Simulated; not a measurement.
# Monolayer LaTe₂: bands and energy distribution curves

A single sheet of LaTe₂, cut from the crystal (space group P4/nmm), with relaxed atoms (a = 4.556 Å in the plane). On the left, the states along lines of the zone; on the right, cuts at fixed wave vector, each scaled to its own maximum. Calculated with the PBEsol+U functional (a plane-wave cutoff of 420 eV and 6 × 6 × 1 k-points). Zero is the Fermi level.

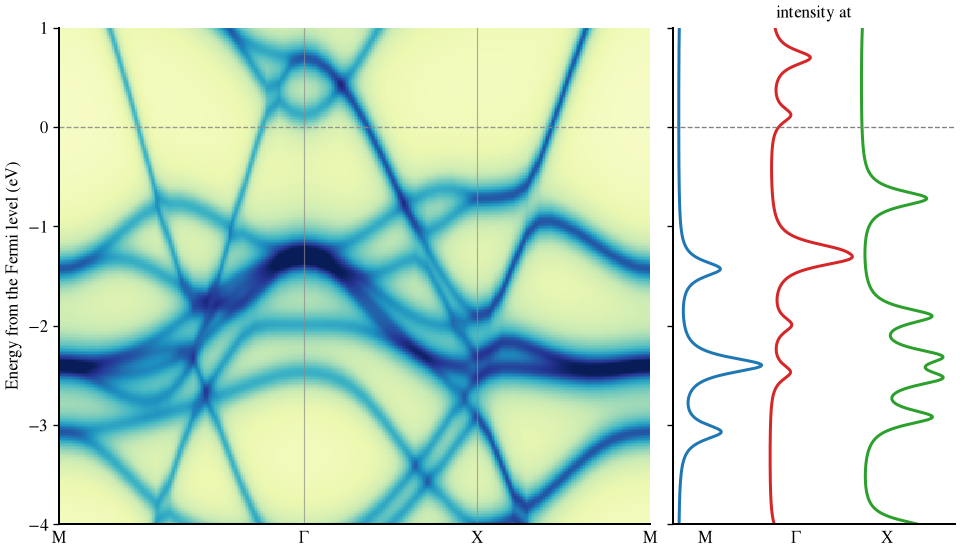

Bands cross the Fermi level on this path, so the sheet is a metal in this calculation. Read downwards, the filled peaks at M begin at −1.43 and −2.40 eV.

For this picture levels are drawn 200 meV wide (full width at half height), and joined by number between the computed points, so a crossing can look like a narrow gap; dark means much weight. The map holds no matrix elements and no lifetime beyond the drawn width, so a measured spectrum would differ in brightness. Photoemission itself sees only the part below zero. Spin–orbit coupling is left out; with Te it would split and shift some states.

The run (SCF, states at listed k-points, fields at the nuclei and DOS, PBEsol+U, LaTe2, 6 atoms, k-mesh 6×6×1, cutoff 420 eV) took 25 s on 4 threads of Arm Neoverse V1, shared host.
